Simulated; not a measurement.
# The complex V_O-Zn_Al in Al2O3 (R-3c) at charge +2

How does the lattice of Al2O3 (R-3c) respond to V_O-Zn_Al at charge +2, and which states lie at the filling edge? The model is a cell of 80 host atoms with 1 site emptied and Zn put on another atom's site.

Method: plane-wave PAW DFT, PBEsol; relaxation and single points of a defect supercell at fixed charge in a uniform background.

## Step 1: Starting point

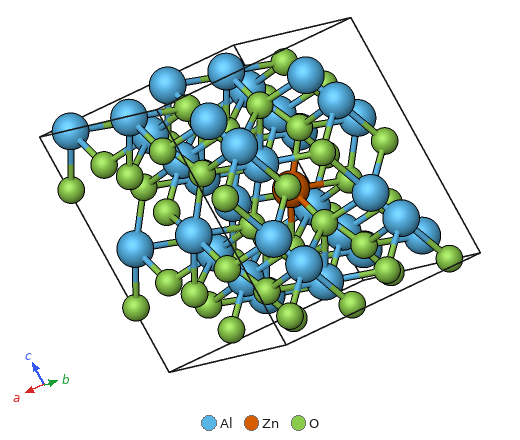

The cell as given, slightly off an axis (aluminium blue, zinc orange, oxygen green). Some periodic images of atoms are drawn too.

The cell holds 79 atoms: 31 Al, 1 Zn and 47 O. Cell: a = 10.278 Å, b = 10.278 Å, c = 10.278 Å, α = 55.3°, β = 55.3°, γ = 55.3°. It derives from Al2O3 (space group R-3c). Nearest the centre at fractional (0.526, 0.352, 0.449): Zn2 at 0.93 Å, O18 at 2.13 Å, O47 at 2.19 Å, Al52 at 2.24 Å, O20 at 2.24 Å, O26 at 2.24 Å, Al41 at 2.47 Å, Al53 at 2.69 Å. The cell carries charge +2.

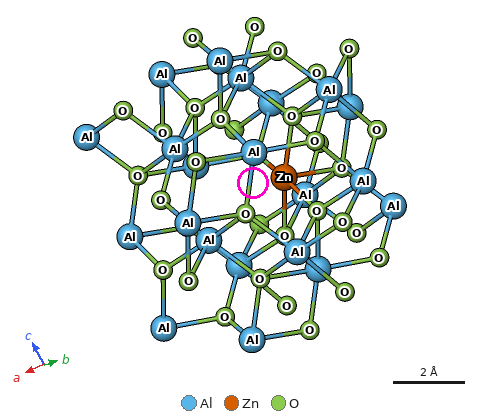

The atoms within 5 Å of the centre. A ring marks the centre wherever it is empty.

Coordinates:

```xyz
79
Lattice="4.7733 2.7559 8.6752 -4.7733 2.7559 8.6752 0.0000 -5.5117 8.6752" Properties=species:S:1:pos:R:3 pbc="T T T"
Al    0.0000    0.0000    8.4317
Zn    0.0000    0.0000   11.0876
Al    0.0000    0.0000    1.9253
Al    0.0000    0.0000    4.5811
O     0.9268   -1.3779    5.4220
O     1.6567    0.1137    7.5908
O    -1.6567   -0.1137    5.4220
O     0.7299    1.4916    5.4220
O    -0.7299   -1.4916    7.5908
O    -0.9268    1.3779    7.5908
Al    0.0000   -2.7559   12.7694
Al    0.0000   -2.7559   15.4252
Al    0.0000   -2.7559    6.2629
Al    0.0000   -2.7559    8.9188
O     0.9268   -4.1338    9.7597
O     1.6567   -2.6422   11.9285
O    -1.6567   -2.8696    9.7597
O     0.7299   -1.2642    9.7597
O    -0.7299   -4.2475   11.9285
O    -0.9268   -1.3779   11.9285
Al   -2.3867    1.3779   12.7694
Al   -2.3867    1.3779   15.4252
Al   -2.3867    1.3779    6.2629
Al   -2.3867    1.3779    8.9188
O    -1.4598    0.0000    9.7597
O    -0.7299    1.4916   11.9285
O    -4.0434    1.2642    9.7597
O    -1.6567    2.8696    9.7597
O    -3.1166   -0.1137   11.9285
O    -3.3135    2.7559   11.9285
Al   -2.3867   -1.3779   17.1070
Al   -2.3867   -1.3779   19.7628
Al   -2.3867   -1.3779   10.6005
Al   -2.3867   -1.3779   13.2564
O    -1.4598   -2.7559   14.0973
O    -0.7299   -1.2642   16.2661
O    -4.0434   -1.4916   14.0973
O    -1.6567    0.1137   14.0973
O    -3.1166   -2.8696   16.2661
O    -3.3135    0.0000   16.2661
Al    2.3867    1.3779   12.7694
Al    2.3867    1.3779   15.4252
Al    2.3867    1.3779    6.2629
Al    2.3867    1.3779    8.9188
O     3.3135    0.0000    9.7597
O     4.0434    1.4916   11.9285
O     0.7299    1.2642    9.7597
O     3.1166    2.8696    9.7597
O     1.4598    2.7559   11.9285
Al    2.3867   -1.3779   17.1070
Al    2.3867   -1.3779   19.7628
Al    2.3867   -1.3779   10.6005
Al    2.3867   -1.3779   13.2564
O     3.3135   -2.7559   14.0973
O     4.0434   -1.2642   16.2661
O     0.7299   -1.4916   14.0973
O     3.1166    0.1137   14.0973
O     1.6567   -2.8696   16.2661
O     1.4598    0.0000   16.2661
Al    0.0000    2.7559   17.1070
Al    0.0000    2.7559   19.7628
Al    0.0000    2.7559   10.6005
Al    0.0000    2.7559   13.2564
O     0.9268    1.3779   14.0973
O     1.6567    2.8696   16.2661
O    -1.6567    2.6422   14.0973
O     0.7299    4.2475   14.0973
O    -0.7299    1.2642   16.2661
O    -0.9268    4.1338   16.2661
Al    0.0000    0.0000   21.4446
Al    0.0000    0.0000   24.1004
Al    0.0000    0.0000   14.9382
Al    0.0000    0.0000   17.5940
O     0.9268   -1.3779   18.4349
O     1.6567    0.1137   20.6037
O    -1.6567   -0.1137   18.4349
O     0.7299    1.4916   18.4349
O    -0.7299   -1.4916   20.6037
O    -0.9268    1.3779   20.6037
```

Known beforehand: the electronic dielectric constant, (3.29, 3.29, 3.26), and the static one, (9.66, 9.66, 11.75), from a response run on this crystal (DFPT, PBEsol) at that run's own cell.

The cell's shortest repeat is 9.5 Å.

Spin is on, and the cell's moment is fixed at 1 μB.

## Step 2: Relaxing the atoms, PBEsol

Each atom starts 0.05 Å or so off its site in a random direction. Forces are taken at one point at (¼, ¼, ¼). The cell holds 2 electrons fewer than the neutral one, with a uniform background that keeps it neutral on the whole. The electron count is odd, so at least one spin is unpaired; this run locks the moment at 1 μB.

A first try with fixed occupations did not converge (60 cycles in all, 80 s). This run has a Fermi–Dirac width of 0.01 eV.

qp2_M1.relax_smeared/input.yaml reads:

```yaml
crystal:
  lattice:
    - [2.38665266, 1.37793456, 4.33762254]
    - [-2.38665266, 1.37793456, 4.33762254]
    - [0.0, -2.75586912, 4.33762254]
  atoms:
    - { symbol: Al, position: [0.6479532, 0.6479532, 0.6479532] }
    - { symbol: Al, position: [0.8520468, 0.8520468, 0.8520468] }
    - { symbol: Al, position: [0.1479532, 0.1479532, 0.1479532] }
    - { symbol: Al, position: [0.3520468, 0.3520468, 0.3520468] }
    - { symbol: O, position: [0.44416831, 0.05583169, 0.75] }
    - { symbol: O, position: [0.94416831, 0.25, 0.55583169] }
    - { symbol: O, position: [0.05583169, 0.75, 0.44416831] }
    - { symbol: O, position: [0.75, 0.44416831, 0.05583169] }
    - { symbol: O, position: [0.25, 0.55583169, 0.94416831] }
    - { symbol: O, position: [0.55583169, 0.94416831, 0.25] }
  supercell: [2, 2, 2]
  defects: [{ vacancy: 48 }, { substitution: { at: 1, symbol: Zn } }]
total_charge: 2
basis:
  ecutwfc: 420
  xc_grid: 2
hamiltonian:
  xc: pbesol
  pseudopotentials: { kind: paw, paw: { folder: soft_1 }, xc_functional: pbe }
kpoints:
  mp_grid: { grid: [1, 1, 1], shift: [0.25, 0.25, 0.25] }
magnetization:
  spin_polarized: true
  initial_magnetization: 1
  spin_locking: { lock_magnetization: hard }
scf:
  occupations: { method: fermi_dirac, width: 0.01 }
  max_iter: 60
output:
  forces: true
  charged_corrections:
    epsilon: [3.29, 3.29, 3.26]
    static_epsilon: [9.66, 9.66, 11.75]
    defect_position: [0.525512, 0.35197, 0.449054]
relax:
  f_tol: 0.02
  max_steps: 80
  random_displacement: { amplitude: 0.05, seed: 2904 }
checkpoint:
  write: "../qp2_M1.relax_smeared.run"
  compress: false
  write_wavefunctions: true
  write_every: 100000
```

Launch:

```console
$ dft run input.yaml --threads 4 --pin off --max-ram 7536MiB --backend cpu --events-out ev --progress --plain --runs-dir out
```

Numbers of over 12 decimals in the logs are rounded to 6 here.

Output:

```text
[... repeated set-up lines and file paths are left out, and long positions are rounded to six places ...]
Engine: dft, aarch64-unknown-linux-gnu
Pseudopotentials: kind: paw
Pseudopotential: Al, paw, valence charge 3, recommended cutoff 420 eV (normal), soft_1/Al.paw
Pseudopotential: Zn, paw, valence charge 12, recommended cutoff 420 eV (normal), soft_1/Zn.paw
Pseudopotential: O, paw, valence charge 6, recommended cutoff 420 eV (normal), soft_1/O.paw
Functional definition: PBEsol
  exchange = pbesol_x
  correlation = pbesol_c
Crystal: 79 atoms, lattice volume = 684.717 Å³
Basis set: ecut = 420 eV, 13355 PW (Γ), exchange–correlation on 144×144×144 points (8 copies of the dense FFT grid, shifted against one another)
Bands: 272, of which v1, the nominal top of the filled ones, is band 193 counted from 1 (192 counted from 0)
Symmetry: 1 space group operations
k-points: 1
Non-local potential: Al, projectors of the file, l = 0: 2, l = 1: 2, l = 2: 1
Non-local potential: Zn, projectors of the file, l = 0: 2, l = 1: 2, l = 2: 3, l = 3: 1
Non-local potential: O, projectors of the file, l = 0: 2, l = 1: 2, l = 2: 1
PAW form: soft (Blöchl's): semilocal exchange-correlation on the pseudo side does not see the compensation charge
PAW frozen core: Al, regenerated for the run's functional, and the local potential with it (the file was generated under x = pbe(κ = 0.804, μ = 0.219515), c = pbe(β = 0.066725))
PAW frozen core: Zn, regenerated for the run's functional, and the local potential with it (the file was generated under x = pbe(κ = 0.804, μ = 0.219515), c = pbe(β = 0.066725))
PAW frozen core: O, regenerated for the run's functional, and the local potential with it (the file was generated under x = pbe(κ = 0.804, μ = 0.219515), c = pbe(β = 0.066725))
PAW one-centre angular grid: Al, 110 points (default); XC on 64 Gauss nodes
PAW one-centre angular grid: Zn, 590 points (default); XC on 64 Gauss nodes
PAW one-centre angular grid: O, 110 points (default); XC on 64 Gauss nodes
Initial density: superposition of atomic densities (chi_scale 0.1, normalization cell, long waves kept (reshape's long-wave potential 0.59 eV rms))
Starting moments: Σ|m| = 1 μB on 79 of 79 sites
Initial wavefunctions: pseudopotential atomic-orbital guess
Functional: x = pbesol(κ = 0.804, μ = 0.123457), c = pbesol(β = 0.046)
SCF iter   1: F=—  HF=-46066.625097 eV  |F-HF|=—  |Δ(HF+E_count)|=         —  Δρ=6.57e-2 (↑6.57e-2 ↓6.49e-2)  dr2=1.11e2  dr2_m=1.17e-1  M=1.000 μB ∫|m|=1.010 μB  β_m=0.30  ethr=3.10e-3  ⟨swp⟩=6.0  Hψ=2348  notcnv=0  defer=112
preconditioner: auto → Resta (q_TF=auto, 2.479 Å⁻¹)  ε∞=3.4  [insulator: Δε(μ)=0.060 eV  Ē_g=18.020 eV  σ=0.010 eV  W_gap=0.91  n_scr=174 (ndim 8)  ℏωp=27.8 eV  f_vac=0.000  D(μ)=8.94/eV (n_scr^D=46)  ε∞_Penn≈3.4]
spin=Collinear: Resta preconditioning applied to the charge; magnetization (m = ρ↑ − ρ↓) channel mixes plain (no charge-response kernel on spin).
SCF iter   2: F=—  HF=-46041.824651 eV  |F-HF|=—  |Δ(HF+E_count)|=    2.48e1  Δρ=3.15e-2 (↑3.15e-2 ↓3.11e-2)  dr2=2.87e1  dr2_m=4.00e-2  M=1.000 μB ∫|m|=1.016 μB  β_m=0.43  ethr=3.10e-3  ⟨swp⟩=3.0  Hψ=1008  notcnv=0  defer=148
SCF iter   3: F=—  HF=-46033.945829 eV  |F-HF|=—  |Δ(HF+E_count)|=    7.88e0  Δρ=1.53e-2 (↑1.29e-2 ↓1.53e-2)  dr2=3.07e0  dr2_m=6.69e-2  M=1.000 μB ∫|m|=1.060 μB  β_m=0.55  ethr=3.10e-3  ⟨swp⟩=4.0  Hψ=802  notcnv=0  defer=148
SCF iter   4: F=—  HF=-46033.537732 eV  |F-HF|=—  |Δ(HF+E_count)|=   4.08e-1  Δρ=1.20e-2 (↑6.75e-3 ↓1.20e-2)  dr2=1.91e0  dr2_m=1.15e-1  M=1.000 μB ∫|m|=1.073 μB  β_m=0.55  ethr=7.98e-4  ⟨swp⟩=2.0  Hψ=930  notcnv=0  defer=148
SCF iter   5: F=—  HF=-46033.687875 eV  |F-HF|=—  |Δ(HF+E_count)|=   1.50e-1  Δρ=1.51e-2 (↑3.24e-3 ↓1.51e-2)  dr2=2.27e0  dr2_m=2.79e-1  M=1.000 μB ∫|m|=1.160 μB  β_m=0.50  ethr=4.95e-4  ⟨swp⟩=3.0  Hψ=839  notcnv=0  defer=148
SCF iter   6: F=—  HF=-46033.493654 eV  |F-HF|=—  |Δ(HF+E_count)|=   1.94e-1  Δρ=6.32e-3 (↑2.01e-3 ↓6.32e-3)  dr2=4.74e-1  dr2_m=4.15e-2  M=1.000 μB ∫|m|=1.107 μB  β_m=0.47  ethr=4.95e-4  ⟨swp⟩=2.0  Hψ=637  notcnv=0  defer=148
SCF iter   7: F=—  HF=-46033.479892 eV  |F-HF|=—  |Δ(HF+E_count)|=   1.38e-2  Δρ=9.82e-3 (↑1.20e-3 ↓9.82e-3)  dr2=9.47e-1  dr2_m=1.35e-1  M=1.000 μB ∫|m|=1.147 μB  β_m=0.47  ethr=1.23e-4  ⟨swp⟩=2.5  Hψ=680  notcnv=0  defer=148  recentre
SCF iter   8: F=—  HF=-46033.432803 eV  |F-HF|=—  |Δ(HF+E_count)|=   4.71e-2  Δρ=5.86e-3 (↑6.24e-4 ↓5.86e-3)  dr2=3.36e-1  dr2_m=5.22e-2  M=1.000 μB ∫|m|=1.105 μB  β_m=0.45  ethr=1.23e-4  ⟨swp⟩=2.0  Hψ=411  notcnv=0  defer=148
SCF iter   9: F=—  HF=-46033.420108 eV  |F-HF|=—  |Δ(HF+E_count)|=   1.27e-2  Δρ=1.43e-3 (↑5.34e-4 ↓1.43e-3)  dr2=1.71e-2  dr2_m=3.31e-3  M=1.000 μB ∫|m|=1.093 μB  β_m=0.50  ethr=8.73e-5  ⟨swp⟩=1.0  Hψ=511  notcnv=0  defer=148
SCF iter  10: F=—  HF=-46033.421883 eV  |F-HF|=—  |Δ(HF+E_count)|=   1.77e-3  Δρ=2.04e-3 (↑3.81e-4 ↓2.04e-3)  dr2=4.27e-2  dr2_m=5.96e-3  M=1.000 μB ∫|m|=1.105 μB  β_m=0.50  ethr=4.45e-6  ⟨swp⟩=2.0  Hψ=735  notcnv=0  defer=148
SCF iter  11: F=—  HF=-46033.419374 eV  |F-HF|=—  |Δ(HF+E_count)|=   2.51e-3  Δρ=4.58e-4 (↑1.62e-4 ↓4.58e-4)  dr2=2.02e-3  dr2_m=3.00e-4  M=1.000 μB ∫|m|=1.098 μB  β_m=0.57  ethr=4.45e-6  ⟨swp⟩=2.0  Hψ=445  notcnv=0  defer=148
SCF iter  12: F=—  HF=-46033.419913 eV  |F-HF|=—  |Δ(HF+E_count)|=   5.39e-4  Δρ=1.80e-4 (↑8.05e-5 ↓1.80e-4)  dr2=3.54e-4  dr2_m=3.19e-5  M=1.000 μB ∫|m|=1.100 μB  β_m=0.54  ethr=5.24e-7  ⟨swp⟩=2.0  Hψ=673  notcnv=0  defer=148
SCF iter  13: F=—  HF=-46033.419925 eV  |F-HF|=—  |Δ(HF+E_count)|=   1.24e-5  Δρ=3.13e-4 (↑3.33e-5 ↓3.13e-4)  dr2=9.72e-4  dr2_m=1.63e-4  M=1.000 μB ∫|m|=1.101 μB  β_m=0.59  ethr=9.18e-8  ⟨swp⟩=2.0  Hψ=697  notcnv=0  defer=148  recentre
SCF iter  14: F=—  HF=-46033.419915 eV  |F-HF|=—  |Δ(HF+E_count)|=   1.01e-5  Δρ=1.67e-4 (↑4.43e-5 ↓1.67e-4)  dr2=2.74e-4  dr2_m=3.13e-5  M=1.000 μB ∫|m|=1.101 μB  β_m=0.42  ethr=9.18e-8  ⟨swp⟩=3.0  Hψ=747  notcnv=0  defer=148
SCF iter  15: F=—  HF=-46033.419900 eV  |F-HF|=—  |Δ(HF+E_count)|=   1.57e-5  Δρ=4.63e-5 (↑1.41e-5 ↓4.63e-5)  dr2=2.22e-5  dr2_m=2.57e-6  M=1.000 μB ∫|m|=1.101 μB  β_m=0.41  ethr=7.11e-8  ⟨swp⟩=1.0  Hψ=396  notcnv=0  defer=148
SCF iter  16: F=—  HF=-46033.419900 eV  |F-HF|=—  |Δ(HF+E_count)|=   4.01e-7  Δρ=4.49e-5 (↑6.09e-6 ↓4.49e-5)  dr2=2.00e-5  dr2_m=3.08e-6  M=1.000 μB ∫|m|=1.101 μB  β_m=0.40  ethr=2.60e-9  ⟨swp⟩=3.5  Hψ=1230  notcnv=0
SCF iter  17: F=—  HF=-46033.419900 eV  |F-HF|=—  |Δ(HF+E_count)|=   1.40e-7  Δρ=2.56e-5 (↑3.70e-6 ↓2.56e-5)  dr2=6.70e-6  dr2_m=9.75e-7  M=1.000 μB ∫|m|=1.102 μB  β_m=0.54  ethr=2.60e-9  ⟨swp⟩=1.0  Hψ=948  notcnv=0
[...]
relax step   2: F+E_penalty+E_count = -46036.06348933 eV  Δ(F+E_penalty+E_count) = -2.644e0 eV  max|allowed force component| = 1.765e0 eV/Å  Δτ_max = 0.1543 Å  (11 SCF iters, dr2 threshold 1.00e-4 eV, accepted)
relax step   3: F+E_penalty+E_count = -46037.32620221 eV  Δ(F+E_penalty+E_count) = -1.263e0 eV  max|allowed force component| = 5.519e-1 eV/Å  Δτ_max = 0.1997 Å  (8 SCF iters, dr2 threshold 1.00e-4 eV, accepted)
relax step   4: F+E_penalty+E_count = -46037.41259914 eV  Δ(F+E_penalty+E_count) = -8.640e-2 eV  max|allowed force component| = 1.343e-1 eV/Å  Δτ_max = 0.0354 Å  (7 SCF iters, dr2 threshold 2.98e-5 eV, accepted)
relax step   5: F+E_penalty+E_count = -46037.42136133 eV  Δ(F+E_penalty+E_count) = -8.762e-3 eV  max|allowed force component| = 5.600e-2 eV/Å  Δτ_max = 0.0077 Å  (7 SCF iters, dr2 threshold 1.13e-6 eV, accepted)
relax step   6: F+E_penalty+E_count = -46037.42293396 eV  Δ(F+E_penalty+E_count) = -1.573e-3 eV  max|allowed force component| = 2.267e-2 eV/Å  Δτ_max = 0.0029 Å  (7 SCF iters, accepted)
SCF iter   1: F=—  HF=-46037.422959 eV  |F-HF|=—  |Δ(HF+E_count)|=         —  Δρ=1.17e-4 (↑1.02e-4 ↓1.17e-4)  dr2=2.19e-4  dr2_m=9.26e-6  M=1.000 μB ∫|m|=1.122 μB  β_m=0.30  ethr=5.39e-7  ⟨swp⟩=4.0  Hψ=1278  notcnv=0  defer=148
SCF iter   2: F=—  HF=-46037.422919 eV  |F-HF|=—  |Δ(HF+E_count)|=   4.03e-5  Δρ=7.56e-5 (↑7.13e-5 ↓7.56e-5)  dr2=9.68e-5  dr2_m=3.96e-6  M=1.000 μB ∫|m|=1.122 μB  β_m=0.56  ethr=5.69e-8  ⟨swp⟩=1.0  Hψ=626  notcnv=0  defer=148
SCF iter   3: F=—  HF=-46037.423365 eV  |F-HF|=—  |Δ(HF+E_count)|=   4.46e-4  Δρ=5.05e-5 (↑2.57e-5 ↓5.05e-5)  dr2=3.40e-5  dr2_m=1.88e-6  M=1.000 μB ∫|m|=1.122 μB  β_m=0.49  ethr=2.51e-8  ⟨swp⟩=2.0  Hψ=735  notcnv=0  defer=148
SCF iter   4: F=—  HF=-46037.423360 eV  |F-HF|=—  |Δ(HF+E_count)|=   5.02e-6  Δρ=9.73e-6 (↑8.29e-6 ↓9.73e-6)  dr2=1.08e-6  dr2_m=6.88e-8  M=1.000 μB ∫|m|=1.122 μB  β_m=0.59  ethr=8.82e-9  ⟨swp⟩=2.0  Hψ=634  notcnv=0  defer=148
SCF iter   5: F=—  HF=-46037.423360 eV  |F-HF|=—  |Δ(HF+E_count)|=   3.37e-8  Δρ=3.46e-6 (↑3.43e-6 ↓3.46e-6)  dr2=2.01e-7  dr2_m=6.81e-9  M=1.000 μB ∫|m|=1.122 μB  β_m=0.62  ethr=2.80e-10  ⟨swp⟩=2.0  Hψ=688  notcnv=0  defer=148
iter 6 did not close the SCF: its close was put off for a magnetic moment that had not settled (scf_convergence_deferred on its scf_iter line)
SCF iter   6: F=-46037.423360 eV  HF=-46037.423360 eV  |F-HF|=1.63e-8  |Δ(HF+E_count)|=   1.05e-8  Δρ=1.38e-6 (↑8.21e-7 ↓1.38e-6)  dr2=2.54e-8  dr2_m=1.24e-9  M=1.000 μB ∫|m|=1.122 μB  β_m=0.57  ethr=2.60e-11  ⟨swp⟩=3.5  Hψ=1297  notcnv=0
SCF iter   7: F=-46037.423360 eV  HF=-46037.423360 eV  |F-HF|=6.26e-10  |Δ(HF+E_count)|=   2.00e-9  Δρ=5.61e-7 (↑4.51e-7 ↓5.61e-7)  dr2=3.96e-9  dr2_m=2.74e-10  M=1.000 μB ∫|m|=1.122 μB  ethr=6.60e-12  ⟨swp⟩=1.0  Hψ=1279  notcnv=0
SCF 7 converged in 7 iterations: F = -46037.423360 eV  dr2 = 3.96e-9
relax step   7: F+E_penalty+E_count = -46037.42336010 eV  Δ(F+E_penalty+E_count) = -4.261e-4 eV  max|allowed force component| = 8.575e-3 eV/Å  Δτ_max = 0.0024 Å  (7 SCF iters, accepted)
NSCF: frozen V_eff on 1 k-points
the band table was solved once a step of the walk had ended and its energy, with any forces and stress, was formed, with the checks that follow a solve (2602 applications of the Hamiltonian). They found nothing against the state; [...]
SCF converged after 7 iterations
Stability checked in part: among states of this total moment the steps that led to this state did not find it unstable. No probe was made; neither looks for a lower state of another moment (fixed_total_moment; see scf.lower_state_search)
Magnetization: 1.0000 μB (193.0000 up, 192.0000 down)
Absolute magnetization: 1.1210 μB (∫|ρ↑−ρ↓|, with the PAW one-centre terms)
Spin contamination: 0.0016 ħ² per cell (⟨S²⟩ above its minimum at these occupations)
Per-site moments (μB) at R_I (Å): [(-0.000556433, 0.763237), (0.140858, 0.783950), (-0.000100503, 0.763312), [... 76 left out ...]
Free energy (F): -46037.423360 eV
Harris-Foulkes:  -46037.423360 eV  (|F-HF|=6.26e-10)
Internal energy: -46037.423358 eV  (E = F + TS)
E sigma→0 (E₀):  -46037.423359 eV
Entropy (-TS):   -0.000002 eV (-0.000 meV/atom)
Fermi energy:    7.632953 (↑ 9.257819, ↓ 7.632601) eV
--- Per-component energies (eV) ---
  E_band       = 439.626979
  E_kinetic    = 9006.258772
  E_local      = -17829.731416  (includes V_loc(G=0)·N_el)
  E_nonlocal   = 3582.024791
  E_hartree    = 6792.607175
  E_xc         = -4626.078865
  E_vxc        = -5314.861180  (∫ρ·V_xc dr)
  E_paw        = -23418.653182  (= ΣΔE_a)
  E_vpaw       = -2589.313546  (= ΣTr[D̂ρ^β])
  E_aug_tail   = 0.036892  (compensation charges beyond the density's cutoff)
  E_ewald      = -19546.936724
  E_core_change = 3.049199  (= ΣΔE_core)
  E_smearing   = -0.000002  (= −TS)
  E_closure    = -0.000000  (closes the sum)
  E_deformation_potential = 36.787644  (in the stress; not in F)
  Σ components = -46037.423360   (vs F -46037.423360, Δ=0.00e0)
--- Forces (eV/Å), atoms counted from 1 ---
  atom   1  Al     0.00013063     0.00383486    -0.00073220
  atom   2  Zn     0.00598575     0.00040182    -0.00234442
  [... 13 atoms left out ...]
  atom  16  O      0.00092554     0.00449824     0.00281028
  [... 1 atom left out ...]
  atom  18  O     -0.00657525     0.00614170     0.00857475
  [... 1 atom left out ...]
  atom  20  O     -0.00376389    -0.00542347     0.00561407
  [... 4 atoms left out ...]
  atom  25  O     -0.00328672    -0.00023000    -0.00306903
  atom  26  O      0.00272674    -0.00676950    -0.00448102
  [... 14 atoms left out ...]
  atom  41  Al    -0.00240337    -0.00178738    -0.00000308
  [... 5 atoms left out ...]
  atom  47  O      0.00148837     0.00445768    -0.00385206
  [... 4 atoms left out ...]
  atom  52  Al     0.00042577    -0.00196767    -0.00035761
  atom  53  Al    -0.00377022    -0.00451113    -0.00252319
  [... 26 atoms left out ...]
  max |Σ_I F_I| component: 9.09e-6 eV/Å
--- Charged-cell corrections in eV (Makov–Payne, q = +2.000 e, ε = [9.660, 9.660, 11.750]) ---
  F (periodic)     = -46037.423360  (uncorrected; the corrections below are reported, never added to it)
  E_corr1          = +0.915199  (monopole, q²α_M/2ε̄L, of the cell on which ε is isotropic)
  F Makov-Payne    = -46036.508161  (F + E_corr1; no measured alignment; for a localised charge, not one spread in a band: unchecked)
  no potential alignment in this run, which stands beside a crystal: run the host's input off dft write-host-input, and read the two finished runs by dft place-levels (neither reads a slab, a wire or a sheet, whose cell leaves a vacuum)
--- Band table (eV) ---
  k-point 0 ↑: bands = ["-11.5836", "-11.0805", "-10.7196", "-10.6549", [... 264 left out ...] "20.3333", "20.4005", "20.4339", "20.4934"]
  k-point 0 ↓: bands = ["-11.5616", "-11.0560", "-10.7067", "-10.6036", [... 264 left out ...] "20.3416", "20.4085", "20.4403", "20.5029"]
--- Relaxed structure (7 steps of the walk, 7 accepted, 0 SCFs on fresh bases) ---
  F+E_penalty+E_count = -46037.42336010 eV   max|allowed force component| = 8.575e-3 eV/Å
  atoms:
    - { symbol: Al, position: [0.320526, 0.326156, 0.323037] }
    - { symbol: Zn, position: [0.414649, 0.435543, 0.424613] }
    [... 13 atoms left out ...]
    - { symbol: O, position: [0.477839, 0.130896, 0.763922] }
    [... 1 atom left out ...]
    - { symbol: O, position: [0.379190, 0.215640, 0.528222] }
    [... 1 atom left out ...]
    - { symbol: O, position: [0.267991, 0.474493, 0.632190] }
    [... 4 atoms left out ...]
    - { symbol: O, position: [0.206235, 0.529050, 0.376491] }
    - { symbol: O, position: [0.474064, 0.633224, 0.269603] }
    [... 14 atoms left out ...]
    - { symbol: Al, position: [0.852533, 0.332626, 0.303026] }
    [... 5 atoms left out ...]
    - { symbol: O, position: [0.528925, 0.375763, 0.219265] }
    [... 4 atoms left out ...]
    - { symbol: Al, position: [0.568640, 0.054354, 0.584836] }
    - { symbol: Al, position: [0.681689, 0.166585, 0.693525] }
    [... 26 atoms left out ...]
```

It took 2.8 min on 4 threads of Arm Neoverse V1, shared host; peak memory 2.3 GiB.

(Continued in part 2 of 2.)

[Logs are printed without paths, hosts, clocks, repeated set-up lines and the standing remarks that a program may print on its own settings, such as how far it seeks lower states.]

[Hosts, paths, dates, database ids (printed as entryN), source tags and the programs' standing remarks are cut or masked in the printed files.]

[A defect's name tells the site on which it was built; relaxed atoms can leave that site.]

[For some hosts the program warned that the k-mesh of the response run may be too coarse for force constants and the static dielectric constant; such warnings are not shown here.]
